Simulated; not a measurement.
## Run report: TlPd3, single-point calculation

System: TlPd3 (I4/mmm, 4 atoms in the cell).
Method: DFT r2SCAN, scalar-relativistic, plane waves, PAW, no spin polarisation.

The structure derives from an entry of the Crystallography Open Database. Figures and captions count atoms from 1; the log counts them from 0 in places.

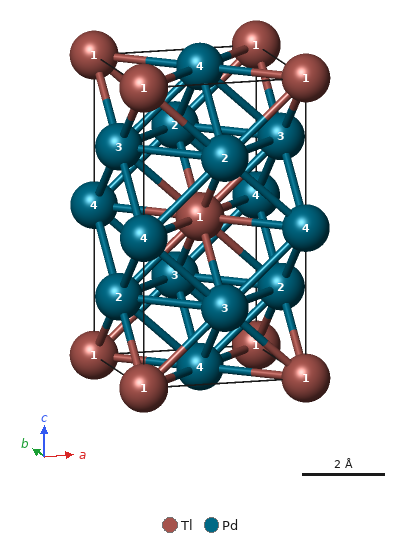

The input geometry (ball-and-stick view of the cell 2 times as large as that of the calculation, set on its symmetry axes, seen slightly off an axis; atoms are numbered from 1 in the order of the input). An atom can appear more than once, as a periodic image. Near neighbours in the periodic cell (some may lie outside the picture): Tl has 12 Pd at 2.79 to 2.93 Å; Pd has 8 Pd at 2.79 to 2.93 Å and 4 Tl at 2.79 to 2.93 Å.

### Input file
```yaml
crystal:
  lattice:
    - [-2.073, 2.073, 3.7485]
    - [2.073, -2.073, 3.7485]
    - [2.073, 2.073, -3.7485]
  atoms:
    - { symbol: Tl, position: [0.0, 0.0, 0.0] }
    - { symbol: Pd, position: [0.75, 0.25, 0.5] }
    - { symbol: Pd, position: [0.25, 0.75, 0.5] }
    - { symbol: Pd, position: [0.5, 0.5, 0.0] }
basis:
  ecutwfc: 500
kpoints:
  mp_grid: { grid: [6, 6, 6] }
hamiltonian:
  xc: r2scan
scf:
  occupations: { method: gaussian, width: 0.1 }
output:
  forces: true
  stress: true
  eigenvalues: true
```

Run on 1 thread of Arm Neoverse V1, 24 GiB of memory available, shared host.

Run as:
```bash
dft run input.yaml --threads 1 --pin off --max-ram 2560MiB --backend cpu --events-out ev --progress --plain --runs-dir out
```

### Log
```
Engine: dft, aarch64-unknown-linux-gnu
Pseudopotentials: kind: paw
Pseudopotential: Tl, paw, valence charge 13, recommended cutoff 500 eV (meta_gga), Tl.paw
Pseudopotential: Pd, paw, valence charge 18, recommended cutoff 500 eV (meta_gga), Pd.paw
Functional definition: r2SCAN
  parameter k0 = 0.174
  parameter k1 = 0.065
  parameter a1 = 4.9479
  exchange = r2scan_x(k0 = k0, k1 = k1, a1 = a1)
  correlation = r2scan_c
Crystal: 4 atoms, lattice volume = 64.434 Å³
Basis set: ecut = 500 eV, 1677 PW (Γ), exchange–correlation on 144×144×144 points (64 copies of the dense FFT grid, shifted against one another)
Bands: 41, of which v1, the nominal top of the filled ones, is band 34 counted from 1 (33 counted from 0)
Symmetry: 16 space group operations
Space group: I4/mmm (ITA 139), of the structure as read, at distance tolerance 4.0e-5 Å
k-points: 30 of 216
Non-local potential: Tl, projectors of the file, l = 0: 2, l = 1: 2, l = 2: 2, l = 3: 1
Non-local potential: Pd, projectors of the file, l = 0: 2, l = 1: 2, l = 2: 2, l = 3: 1
PAW form: soft (Blöchl's): semilocal exchange-correlation on the pseudo side does not see the compensation charge
PAW frozen core: Tl, regenerated for the run's functional (the file was generated under x = pbe(κ = 0.804, μ = 0.2195149727645171), c = pbe(β = 0.06672455060314922))
PAW frozen core: Pd, regenerated for the run's functional (the file was generated under x = pbe(κ = 0.804, μ = 0.2195149727645171), c = pbe(β = 0.06672455060314922))
PAW one-centre angular grid: Tl, 590 points (default); XC on 160 Gauss nodes
PAW one-centre angular grid: Pd, 590 points (default); XC on 160 Gauss nodes
Initial density: superposition of atomic densities (neutral atoms: chi_scale 0, normalization atom), corrected by the library's trained network
Initial wavefunctions: pseudopotential atomic-orbital guess
Functional: x = r2scan, c = r2scan; τ floored in thin density (d = 2e-4 eV/Å³)
SCF iter   1: F=—  HF=-32416.802500 eV  |F-HF|=—  |Δ(HF+E_count)|=         —  Δρ=1.73e-2  dr2=1.52e-1  dr2_τ=4.09e-2  ethr=1.77e-3  ⟨swp⟩=6.0  Hψ=4750  notcnv=0  defer=5
preconditioner: auto → Resta (q_TF=auto, 2.746 Å⁻¹)  ε∞=7.9  [insulator: Δε(μ)=0.119 eV  Ē_g=11.589 eV  σ=0.100 eV  W_gap=0.59  n_scr=22 (ndim 8)  ℏωp=30.3 eV  f_vac=0.000  D(μ)=0.61/eV (n_scr^D=0)  ε∞_Penn≈7.9]
SCF iter   2: F=—  HF=-32416.800573 eV  |F-HF|=—  |Δ(HF+E_count)|=   1.93e-3  Δρ=7.57e-3  dr2=1.38e-2  dr2_τ=3.29e-3  ethr=2.28e-4  ⟨swp⟩=2.0  Hψ=1940  notcnv=0  defer=29
preconditioner: auto → Kerker (q_TF=auto, 2.746 Å⁻¹)  [metal: Δε(μ)=0.090 eV  Ē_g=11.541 eV  σ=0.100 eV  W_gap=0.47  n_scr=22 (ndim 8)  ℏωp=30.3 eV  f_vac=0.000  D(μ)=0.67/eV (n_scr^D=0)]
SCF iter   3: F=—  HF=-32416.800780 eV  |F-HF|=—  |Δ(HF+E_count)|=   2.07e-4  Δρ=3.32e-3  dr2=5.05e-3  dr2_τ=3.30e-4  ethr=2.06e-5  ⟨swp⟩=2.8  Hψ=2200  notcnv=0  defer=29
SCF iter   4: F=—  HF=-32416.800160 eV  |F-HF|=—  |Δ(HF+E_count)|=   6.20e-4  Δρ=6.52e-4  dr2=2.60e-4  dr2_τ=1.33e-5  ethr=7.54e-6  ⟨swp⟩=2.4  Hψ=1698  notcnv=0  defer=29
SCF iter   5: F=—  HF=-32416.800306 eV  |F-HF|=—  |Δ(HF+E_count)|=   1.47e-4  Δρ=4.12e-4  dr2=1.12e-4  dr2_τ=1.31e-5  ethr=3.89e-7  ⟨swp⟩=2.0  Hψ=1664  notcnv=0  defer=29
SCF iter   6: F=—  HF=-32416.800323 eV  |F-HF|=—  |Δ(HF+E_count)|=   1.68e-5  Δρ=1.36e-4  dr2=9.30e-6  dr2_τ=4.38e-7  ethr=1.66e-7  ⟨swp⟩=2.2  Hψ=1649  notcnv=0  defer=29
SCF iter   7: F=—  HF=-32416.800344 eV  |F-HF|=—  |Δ(HF+E_count)|=   2.11e-5  Δρ=3.64e-5  dr2=7.94e-7  dr2_τ=2.08e-8  ethr=1.39e-8  ⟨swp⟩=2.0  Hψ=1749  notcnv=0  defer=29
SCF iter   8: F=-32416.800346 eV  HF=-32416.800346 eV  |F-HF|=6.67e-8  |Δ(HF+E_count)|=   1.38e-6  Δρ=9.46e-6  dr2=5.15e-8  dr2_τ=3.00e-9  ethr=1.49e-10  ⟨swp⟩=7.4  Hψ=5666  notcnv=0
SCF 1 converged in 8 iterations: F = -32416.800346 eV  dr2 = 5.15e-8
  greatest PAW one-centre occupation: 1.003 electrons in one spin orbital (limit 2), on the Pd atom at site 3 (counted from 0), in its partial waves of l = 0
```

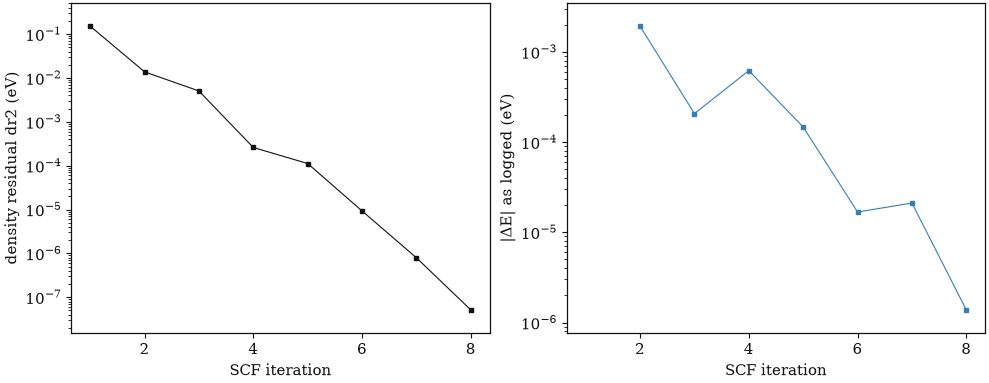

Convergence of the self-consistent field: density residual dr2 and size of the energy change against the SCF iteration. The residual falls at every step.

```
SCF converged after 8 iterations
Free energy (F): -32416.800346 eV
Harris-Foulkes:  -32416.800346 eV  (|F-HF|=6.67e-8)
Internal energy: -32416.796969 eV  (E = F + TS)
E sigma→0 (E₀):  -32416.798657 eV
Entropy (-TS):   -0.003377 eV (-0.844 meV/atom)
Fermi energy:    18.406016 eV
--- Per-component energies (eV) ---
  E_band       = -420.268564
  E_kinetic    = 1892.480716
  E_local      = -6337.787739  (includes V_loc(G=0)·N_el)
  E_nonlocal   = 973.100975
  E_hartree    = 2589.649010
  E_xc         = -699.161749
  E_vxc        = -853.932497  (∫ρ·V_xc dr)
  E_paw        = -21517.009066  (= ΣΔE_a)
  E_vpaw       = -1336.549777  (= ΣTr[D̂ρ^β])
  E_aug_tail   = 0.000343  (compensation charges beyond the density's cutoff)
  E_vtau       = 63.114434  (kinetic-family band-sum trace: ∫τ·v_τ [+ j·A + Jᵃ·Aᵃ] dr)
  E_ewald      = -9317.752961
  E_core_change = -0.316499  (= ΣΔE_core)
  E_smearing   = -0.003377  (= −TS)
  E_closure    = 0.000000  (closes the sum)
  Σ components = -32416.800346   (vs F -32416.800346, Δ=0.00e0)
--- Forces (eV/Å), atoms counted from 1 ---
  atom   1  Tl    -0.00000000     0.00000000    -0.00000000
  atom   2  Pd    -0.00000000    -0.00000000     0.00000000
  atom   3  Pd     0.00000000    -0.00000000     0.00000000
  atom   4  Pd    -0.00000000     0.00000000     0.00000000
  max |Σ_I F_I| component: 6.51e-18 eV/Å
--- Stress (GPa, compression-positive) ---
        3.893681       0.000000      -0.000000
        0.000000       3.893681      -0.000000
       -0.000000      -0.000000       3.946364
  P = ⅓ Tr σ = 3.9112 GPa (39.112 kbar)
--- Band table (eV; the first three rows and the last of 30) ---
  k-point 0: bands = ["-67.9294", "-67.9105", "-67.6981", "-32.9348", "-32.8862", "-32.8862", "-32.8842", "-32.8025", "-32.8025", "-32.6366", "-32.6366", "-32.5558", "6.3795", "6.4110", "6.4210", "6.4302", "6.4302", "8.7288", "13.9806", "14.1244", "14.3838", "14.4372", "14.4372", "15.2700", "15.2700", "15.6224", "16.8401", "16.8879", "17.2595", "17.4225", "17.5626", "17.5626", "18.0337", "21.1864", "22.3043", "24.4873", "24.4873", "25.9759", "25.9759", "26.9520", "27.3086"]
  k-point 1: bands = ["-67.9268", "-67.9126", "-67.6986", "-32.9304", "-32.8997", "-32.8906", "-32.8573", "-32.8243", "-32.7925", "-32.6450", "-32.6314", "-32.5559", "6.4023", "6.4337", "6.4339", "6.4394", "6.4722", "9.2480", "13.6676", "14.2930", "14.3285", "14.7378", "14.7776", "15.1655", "15.3254", "15.6422", "16.6158", "16.6631", "16.8945", "17.0520", "17.1175", "17.1803", "17.9120", "21.4142", "22.5445", "22.7043", "23.5657", "24.5811", "25.9654", "27.1123", "28.8729"]
  k-point 2: bands = ["-67.9215", "-67.9167", "-67.6997", "-32.9275", "-32.9248", "-32.8928", "-32.8727", "-32.7993", "-32.7772", "-32.6566", "-32.6223", "-32.5570", "6.3407", "6.4132", "6.4480", "6.5358", "6.5434", "10.3643", "13.1423", "14.7107", "14.7152", "14.7688", "15.1642", "15.3123", "15.4553", "16.0752", "16.0840", "16.0877", "16.4226", "16.8237", "16.8305", "17.2789", "17.7780", "19.8839", "20.3659", "20.5443", "22.8674", "24.1261", "26.1950", "28.6546", "31.6788"]
  k-point 29: bands = ["-67.9269", "-67.9107", "-67.7003", "-32.9133", "-32.9133", "-32.9068", "-32.8783", "-32.7799", "-32.7799", "-32.6315", "-32.6315", "-32.5916", "6.2605", "6.3811", "6.3811", "6.4108", "6.4741", "10.3137", "13.0378", "14.2875", "14.5243", "14.5243", "14.5385", "14.6243", "16.2493", "16.2493", "16.4448", "16.5152", "17.1782", "17.2772", "17.8050", "18.0279", "18.0572", "18.0572", "19.2730", "19.2730", "24.1955", "26.4276", "29.6604", "30.1040", "30.1040"]
```

### Key numbers

| quantity | value |
| --- | --- |
| outcome | converged |
| space group (tolerance 0.01 Å) | I4/mmm (139) |
| electrons treated | 67 |
| free energy | −32416.8003 eV |
| Fermi energy | 18.406 eV |
| gap on the k-point mesh | none (metallic) |
| pressure | 3.91 GPa |
| largest force (length of the vector) | under 0.001 eV/Å |
| wall time | 15 s |
| peak memory | 0.58 GiB |

### Remarks

Spin–orbit coupling is left out, which matters for Tl.
